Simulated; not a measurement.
# O_N in AlN (P6_3mc), charge −1, part 2 of 2

One charge state (−1) of a substitutional impurity in AlN (P6_3mc), run in a cell of 72 host atoms with 1 N taken out and 1 O put in.

Plane-wave PAW DFT, r2SCAN; relaxation and single points of a defect supercell at fixed charge in a uniform background.

So far: The starting structure; Relaxing the atoms, r2SCAN.

**2. Relaxing the atoms, r2SCAN (continued)**

Level of this step: plane-wave PAW DFT, r2SCAN; relaxation of all atoms of a defect supercell at fixed charge in a uniform background; PAW set soft_1.

Step by step:

| step | energy less that of the first step (eV) | largest force component (eV/Å) |
| --- | --- | --- |
| 1 | 0.0000 | 2.2323 |
| 2 | -1.4353 | 1.2877 |
| 3 | -2.5603 | 2.4667 |
| 4 | -3.0087 | 1.8122 |
| 5 | -3.3407 | 0.6662 |
| 6 | -3.3538 | 1.3297 |
| 7 | -3.5453 | 0.5389 |
| 8 | -3.6790 | 0.3044 |
| 9 | -3.6938 | 0.6932 |
| 10 | -3.5293 | 1.0134 |
| 11 | -3.7236 | 0.5585 |
| 12 | -3.7550 | 0.1486 |
| 13 | -3.7565 | 0.0807 |
| 14 | -3.7569 | 0.0191 |
| 15 | -3.7569 | 0.0192 |

Relaxation step 10 was tried and not accepted.

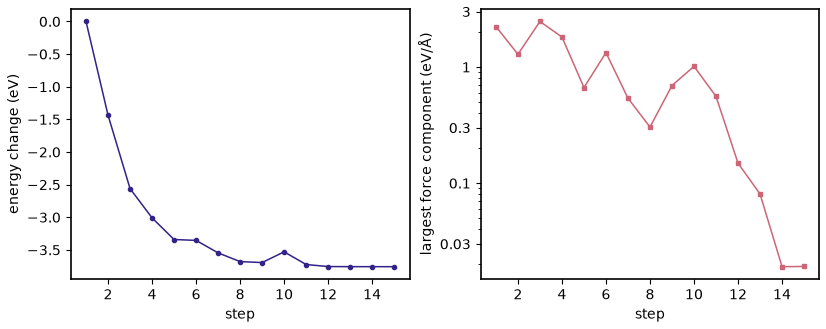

Energy and largest force along the relaxation.

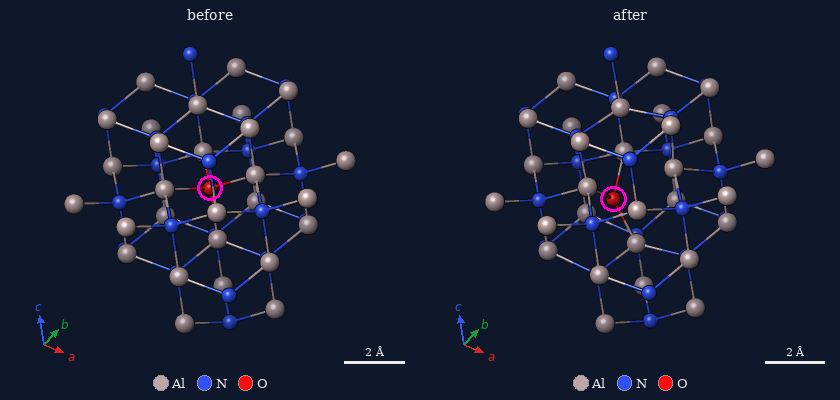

Before and after: the atoms that start within 5 Å of the centre. O35, which moves most, is ringed if it is among them.

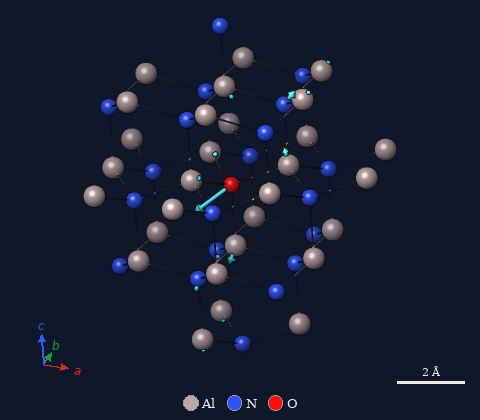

Displacements in the relaxation from the typed sites near the centre, exaggerated, the mean shift taken out; the longest in the cell stands for 0.88 Å.

The atoms that moved most (Å, from the sites as typed, ahead of the random displacement, the mean shift of all atoms taken out):

| atom | dx | dy | dz | length |
| --- | --- | --- | --- | --- |
| O35 | -0.619 | -0.362 | -0.505 | 0.877 |
| Al33 | -0.080 | -0.048 | -0.234 | 0.252 |
| N64 | 0.138 | 0.077 | 0.193 | 0.249 |
| Al58 | -0.031 | -0.011 | 0.193 | 0.196 |
| Al37 | 0.064 | 0.039 | -0.132 | 0.152 |
| N28 | 0.017 | -0.067 | -0.107 | 0.127 |
| N36 | -0.044 | 0.043 | -0.107 | 0.124 |
| Al34 | 0.101 | -0.045 | 0.002 | 0.111 |

The largest force component ends at 0.0192 eV/Å, within the tolerance of 0.02 eV/Å. The energy fell by 3.76 eV, counted from the randomly displaced start.

Neighbours of O35 at the end:

| atom | distance (Å) |
| --- | --- |
| Al33 | 1.744 |
| Al26 | 1.834 |
| Al34 | 1.836 |
| N3 | 2.600 |
| N11 | 2.602 |
| N28 | 2.649 |
| N36 | 2.651 |
| Al58 | 2.793 |
| Al1 | 2.837 |
| Al9 | 2.839 |

**3. Levels and charges at this geometry**

The relaxed structure is kept and the sampling changed to a 2×2×2 shifted mesh. This run also reports how far each state near the gap is spread.

The sampling is now a 2×2×2 shifted mesh.

The input, qm1.point/input.yaml:

```yaml
crystal:
  checkpoint: "../qm1.relax.run"
  host: checkpoint
total_charge: -1
basis:
  ecutwfc: 500
  xc_grid: 2
hamiltonian:
  xc: r2scan
  pseudopotentials: { kind: paw, paw: { folder: soft_1 } }
kpoints:
  mp_grid: { grid: [2, 2, 2], shift: [0.5, 0.5, 0.5] }
scf:
  occupations: { method: fermi_dirac, width: 0.01 }
  max_iter: 100
output:
  forces: true
  eigenvalues: true
  charged_corrections:
    epsilon: [4.49, 4.49, 4.72]
    static_epsilon: [8.15, 8.15, 9.65]
    defect_position: [0.555556, 0.444444, 0.440398]
  eigenstates: { localisation: true }
  populations: true
  band_densities: [{ bands: [v1, v1] }, { bands: [c1, c1] }]
  write_density: true
  write_potential: true
  volumetric_format: npy
  elf: true
checkpoint:
  read: "../qm1.relax.run"
  write: "../qm1.point.run"
  compress: false
  write_wavefunctions: false
  write_every: 100000
```

Launch:

```bash
dft run input.yaml --threads 4 --pin off --max-ram 7536MiB --backend cpu --events-out ev --progress --plain --runs-dir out
```

Numbers of over 12 decimals in the logs are rounded to 6 here.

What it wrote:

```text
[...]
crystal.checkpoint: the structure is that of <dir>, a `relax` run, at its step 15: its result, under r2scan at a charge of -1 e; 72 atoms read, 0 with a starting moment; crystal.structure_sha256 for this input is
[...]
Crystal: 72 atoms, lattice volume = 748.907 Å³
Basis set: ecut = 500 eV, 18913 PW (Γ), exchange–correlation on 144×144×150 points (8 copies of the dense FFT grid, shifted against one another)
Bands: 217, of which v1, the nominal top of the filled ones, is band 145 counted from 1 (144 counted from 0)
Symmetry: 1 space group operations
[...]
k-points: 4 of 8 (time reversal used)
[...]
SCF iter   6: F=-33595.072005 eV  HF=-33595.072005 eV  |F-HF|=1.04e-8  |Δ(HF+E_count)|=   4.01e-7  Δρ=3.21e-6  dr2=5.39e-8  dr2_τ=5.48e-9  ethr=3.45e-11  ⟨swp⟩=13.8  Hψ=6494  notcnv=0
SCF 1 converged in 6 iterations: F = -33595.072005 eV  dr2 = 5.39e-8
[...]
SCF converged after 6 iterations
Free energy (F): -33595.072005 eV
[...]
Internal energy: -33595.072005 eV  (E = F + TS)
E sigma→0 (E₀):  -33595.072005 eV
Fermi energy:    11.132415 eV
[...]
--- Forces (eV/Å), atoms counted from 1 ---
  atom   1  Al     0.02009783    -0.00589399    -0.02127240
  atom   2  Al    -0.01858581     0.02265791    -0.02118008
  [... 23 atoms left out ...]
  atom  26  Al    -0.05416803    -0.03498873    -0.02304526
  atom  27  N      0.04183306    -0.01368466     0.02731026
  [... 5 atoms left out ...]
  atom  33  Al     0.02863779    -0.01256089    -0.03408438
  atom  34  Al    -0.06798954     0.00495762    -0.03999073
  atom  35  O      0.02233744     0.01003873     0.02008162
  [... 1 atom left out ...]
  atom  37  Al     0.00951095    -0.02521595     0.02855285
  [... 5 atoms left out ...]
  atom  43  N      0.05334620    -0.01918459     0.01978901
  [... 14 atoms left out ...]
  atom  58  Al     0.04000438     0.04108132    -0.02527712
  atom  59  N      0.03101913    -0.03408873     0.04194272
  atom  60  N     -0.04980745     0.02872069     0.02234823
  [... 12 atoms left out ...]
  max |Σ_I F_I| component: 3.57e-2 eV/Å
[...]
F Makov-Payne    = n/a  (the rows are of the electrons' constant alone; dft place-levels tells what screens the charge)
[...]
--- Band table (eV) ---
[...]
[... further k-points left out ...]
--- Löwdin populations: 72 sites ---
  site symbol       q [e]
     0     Al      1.8696
     1     Al      1.8805
  [... 23 atoms left out ...]
    25     Al      1.9374
    26      N      6.0625
  [... 5 atoms left out ...]
    32     Al      1.8227
    33     Al      1.9463
    34      O      6.8713
  [... 1 atom left out ...]
    36     Al      1.9746
  [... 5 atoms left out ...]
    42      N      6.0620
  [... 14 atoms left out ...]
    57     Al      2.2915
    58      N      6.0569
    59      N      6.0669
  [... 12 atoms left out ...]
  spilling = 0.008655 (of n_electrons = 290.000000)
--- Band densities, each state counted as filled ---
  window                                       electrons  max residual (eV)  cut levels
  bands: [v1, v1]                               2.000000             2.6e-9           0
  bands: [c1, c1]                               2.000000             9.4e-5           0
```

The job ended after 85 s (4 threads of Intel Xeon Platinum 8259CL at 2.50GHz (Skylake/Cascade Lake), shared host; peak memory 4 GiB).

Reading the cycles: dr2 is the Hartree energy of the density residual (eV), the measure of convergence; HF is the Harris–Foulkes estimate of the energy, which meets the free energy F at convergence.

Under r2SCAN at a 2×2×2 shifted mesh the largest force component on this structure is 0.07 eV/Å.

States next to the filling edge at the first k-point, on the run's own zero (eigenstates.tsv). The participation number counts the atoms that a state is spread over, of 72; bands count from 0.

| spin | band | energy (eV) | occupation | participation | largest share on | share |
| --- | --- | --- | --- | --- | --- | --- |
| both | 139 | 6.381 | 2.00 | 31.0 | N3 | 0.10 |
| both | 140 | 6.517 | 2.00 | 39.1 | N11 | 0.06 |
| both | 141 | 6.575 | 2.00 | 41.5 | N11 | 0.04 |
| both | 142 | 6.632 | 2.00 | 34.5 | N3 | 0.06 |
| both | 143 | 6.710 | 2.00 | 29.9 | N39 | 0.10 |
| both | 144 | 10.044 | 2.00 | 8.6 | Al58 | 0.26 |
| both | 145 | 12.324 | 0.00 | 15.9 | Al58 | 0.16 |
| both | 146 | 12.840 | 0.00 | 45.8 | Al58 | 0.06 |
| both | 147 | 12.896 | 0.00 | 58.3 | Al33 | 0.03 |
| both | 148 | 12.950 | 0.00 | 63.1 | Al26 | 0.03 |
| both | 149 | 13.062 | 0.00 | 62.8 | Al50 | 0.03 |

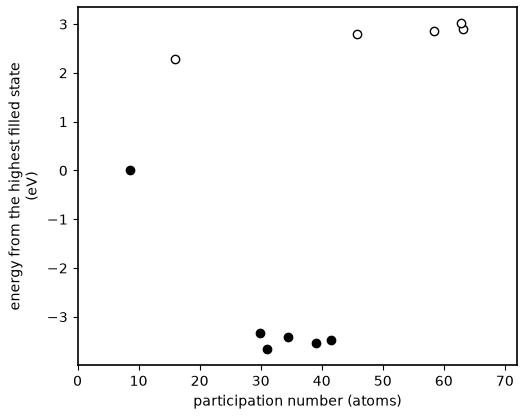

States next to the filling edge at the first k-point: energy against spread. Filled marks are occupied, open marks empty.

Under r2SCAN at the first k-point of a 2×2×2 shifted mesh, the highest filled state is spread over 9 of 72 atoms, and the lowest empty one, 2.28 eV above it, is spread over 16 of 72 atoms.

Löwdin populations of the atoms near the centre, and their excess over far atoms of the same element, which can also hold differences between inequivalent host sites (the log counts sites from 0):

| atom | distance from the centre (Å) | electrons | excess |
| --- | --- | --- | --- |
| O35 | 0.88 | 6.871 | - |
| Al34 | 1.79 | 1.946 | 0.074 |
| Al26 | 1.79 | 1.937 | 0.065 |
| Al58 | 1.92 | 2.291 | 0.419 |
| Al33 | 2.14 | 1.823 | -0.049 |
| Al37 | 2.94 | 1.975 | 0.103 |
| N60 | 3.05 | 6.067 | -0.009 |
| N27 | 3.08 | 6.062 | -0.013 |

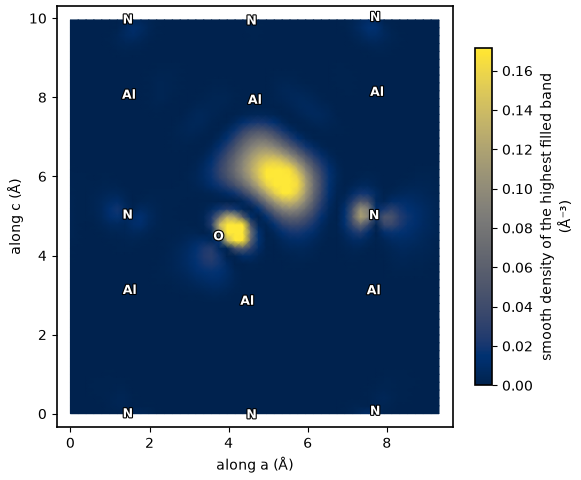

Smooth density of the highest filled band in the ac plane at fractional y = 0.444, through the centre, with atoms of Al and N and O within 0.45 Å of it.

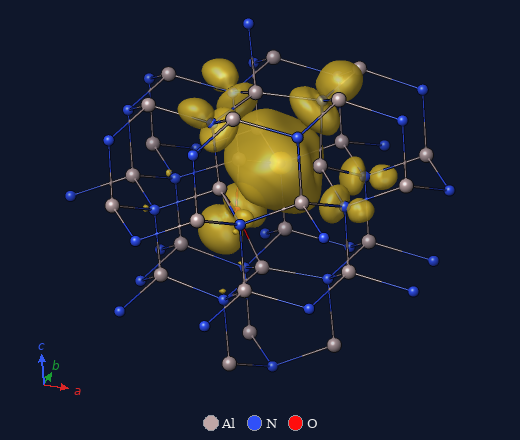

Surface of smooth density of the highest filled band = 0.019 Å⁻³, which holds about 70 % of the integral of its size. Atoms within 5.5 Å of the centre are drawn.

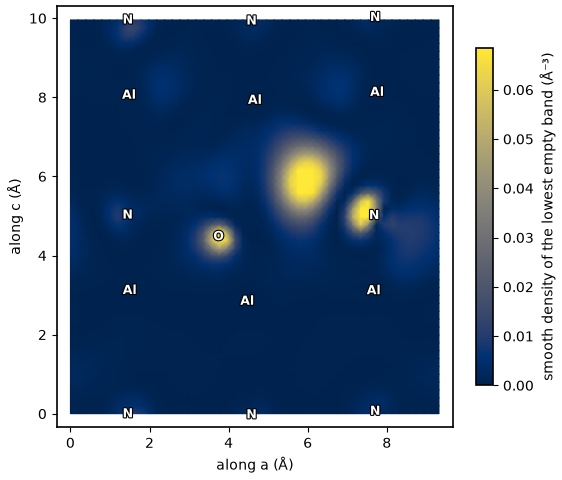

Smooth density of the lowest empty band in the ac plane at fractional y = 0.444, through the centre, with atoms of Al and N and O within 0.45 Å of it.

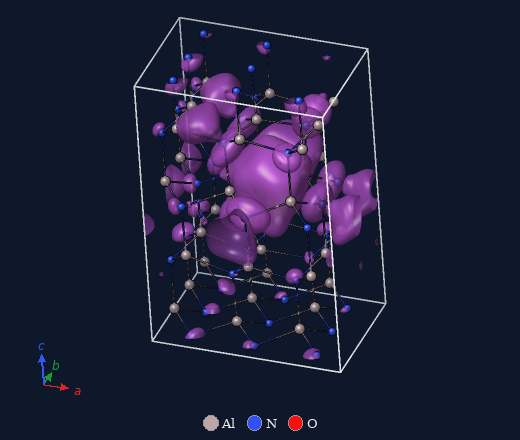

Surface of smooth density of the lowest empty band = 0.0051 Å⁻³, which holds about 70 % of the integral of its size.

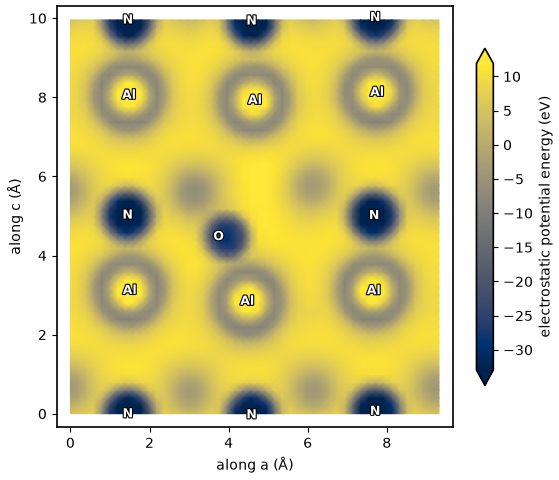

Electrostatic potential energy in the ac plane at fractional y = 0.444, through the centre, with atoms of Al and N and O within 0.45 Å of it. With pseudopotentials it is smooth inside the atoms' cores, unlike the true potential.

From the caveats of place-levels on the r2SCAN run of this state at a 2×2×2 shifted mesh, each cut to its opening words:

- charge −1: its displacements don't fall off away from the defect: farther atoms stand 0.031 Å off the host's places

**4. What came out**

| Item | Value |
| --- | --- |
| charge | −1 |
| total moment | none, the run has no spin polarisation |
| energy gained in the first finished relaxation of this state as set up | 3.76 eV, from the randomly displaced start |
| largest displacement from the ideal sites | 0.88 Å |
| neighbours of O35 | Al 1.74, Al 1.83, Al 1.84, N 2.60, N 2.60, N 2.65, N 2.65 Å |
| correction by place-levels, image charge and alignment (r2SCAN) | 0.22 eV |
| move of O35 off its site | 0.88 Å |
| highest filled state at the first k-point | spread over 9 of 72 atoms |
| lowest empty state at the first k-point | 2.28 eV above it, spread over 16 of 72 atoms |

**Reading.** At charge −1 the cell relaxes by 3.76 eV from its start (a figure that depends in part on that start) in its first finished relaxation; after the last one (r2SCAN) atoms stand up to 0.88 Å from the ideal sites; at the first k-point the highest filled state is spread over 9 of 72 atoms and the lowest empty one lies 2.28 eV above it. place-levels (r2SCAN) holds charge −1 at 0 μB, and puts (0/−1) at 4.51 eV (no change of the lowest state) above the valence top, with a gap of 4.88 eV. The energy fell by 3.757 eV from the randomly displaced start; against the sites as typed, O35 ends farthest off, by 0.88 Å, once the mean shift is taken out. O35 ends 0.88 Å from where it was put, so the defect's name tells the start alone. Against a neutral run at the same places, place-levels reads the difference in charge as narrow (1.00 Å where it is widest against the cell, wide from 1.40 Å); the carrier so read can be that of either run. Limits: r2SCAN makes the gap too small and tends to spread out bound carriers.

[Logs are printed without paths, hosts, clocks, repeated set-up lines and the standing remarks that a program may print on its own settings, such as how far it seeks lower states.]

[Hosts, paths, dates, database ids (printed as entryN), source tags and the programs' standing remarks are cut or masked in the printed files.]

[A defect's name tells the site on which it was built; relaxed atoms can leave that site.]

[For some hosts the program warned that the k-mesh of the response run may be too coarse for force constants and the static dielectric constant; such warnings are not shown here.]
